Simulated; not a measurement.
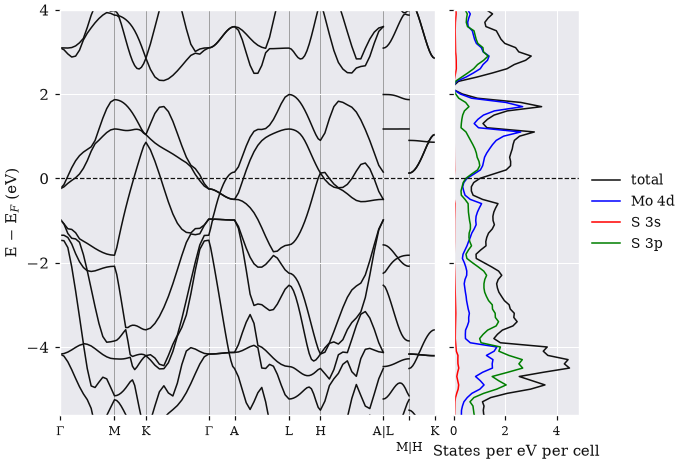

Band structure and density of states. Energies are counted from the Fermi level. The partial curves are projected on Löwdin-orthogonalised atomic shells.

> What lattice type does the k path imply?

A hexagonal (primitive) lattice: the path Γ–M–K–Γ–A–L–H–A|L–M|H–K runs through the special points of its Brillouin zone.

The input:

```
crystal:
  lattice:
    - [3.1747657158, 0.0, 0.0]
    - [-1.5873828579, 2.7494277609, 0.0]
    - [0.0, 0.0, 5.8065784942]
  atoms:
    - { symbol: Mo, position: [0.0, 0.0, 0.5], spin: 1.0 }
    - { symbol: S, position: [0.3333333333, 0.6666666667, 0.2290831857] }
    - { symbol: S, position: [0.6666666667, 0.3333333333, 0.7709168143] }
basis:
  ecutwfc: 500
kpoints:
  mp_grid: { grid: [18, 18, 8] }
  band_path:
    path:
      - [[0.0, 0.0, 0.0], [0.5, 0.0, 0.0], [0.33333333, 0.33333333, 0.0], [0.0, 0.0, 0.0], [0.0, 0.0, 0.5], [0.5, 0.0, 0.5], [0.33333333, 0.33333333, 0.5], [0.0, 0.0, 0.5]]
      - [[0.5, 0.0, 0.5], [0.5, 0.0, 0.0]]
      - [[0.33333333, 0.33333333, 0.5], [0.33333333, 0.33333333, 0.0]]
    npoints: 14
hamiltonian:
  xc: r2scan
scf:
  occupations: { method: gaussian, width: 0.1 }
  n_extra_bands: 7
output:
  forces: true
  stress: true
  eigenvalues: true
  populations: true
  dos: { projected: true, de: 0.02, nscf_kmesh: { grid: [27, 27, 12] } }
  bader: true
  write_density: true
  write_potential: true
  elf: true
  volumetric_format: npy
magnetization:
  spin_polarized: true
```

Command:
```bash
dft run input.yaml --threads 1 --pin off --max-ram 2560MiB --backend cpu --events-out ev --progress --plain --runs-dir out
```

> Does this material conduct, going by its bands?

A metal: 3 bands cross the Fermi level along this path.

> Where is the tallest peak in the window, and which states make it?

The tallest peak in the window is at −4.5 eV; by projected weight it is S 3p (60 %) and Mo 4d (35 %).

> On which lines of the path do bands cross the Fermi level?

Bands cross the Fermi level on Γ–M, M–K, K–Γ, Γ–A, A–L, L–H and H–A, and not on L–M and H–K.

The run may have settled in a state above the lowest, so this need not be the ground state. The atoms aren't at rest in this cell (largest force 0.3 eV/Å), so the relaxed material can differ. Some starting moments didn't survive the run.

Cost: the r2SCAN single point behind this (3 atoms in its input) took 2 min (wall time) on one thread of Intel Xeon 6975P-C (Granite Rapids), with a peak memory of 1.2 GiB. The host was shared with other jobs. The program was a development build.
